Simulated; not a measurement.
# Sr on the Ge site in Ge₃N₄: how the atoms around it move

Sr on the Ge site in Ge₃N₄, a crystal with space group P6₃/m: charge state +1, in a supercell of 56 atoms whose total spin moment was set to 3 μB. The atoms were relaxed with PBEsol.

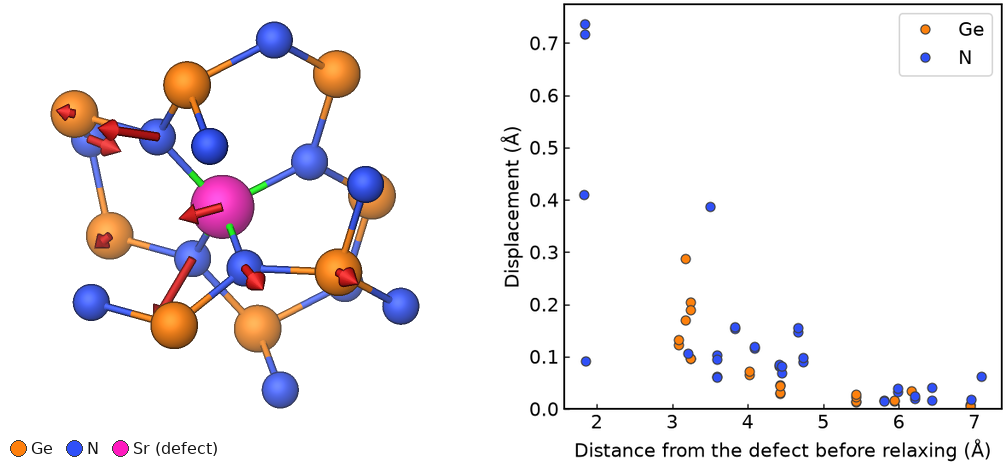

Left: the surroundings of the defect before relaxing, with arrows 2 times as long as the displacements. Right: how far each other atom moves.

The nearest neighbours of the Sr atom are four N. Their distance from it grows from 1.84 to 2.27 Å on average. They don't all do so alike: afterwards they lie between 2.24 and 2.33 Å away. Sr itself leaves the site's centre by 0.43 Å. The largest displacement of another atom is 0.74 Å; beyond 4.0 Å, half the shortest distance between a defect and its periodic image, no atom moves by more than 0.16 Å.

Cost of the run (relaxation of atoms, PBEsol, spin-polarised, SrGe23N32, 56 atoms, charge +1, k-mesh 1×1×1, cutoff 420 eV): 4.9 min of wall time on 4 threads of Arm Neoverse V2, shared host.
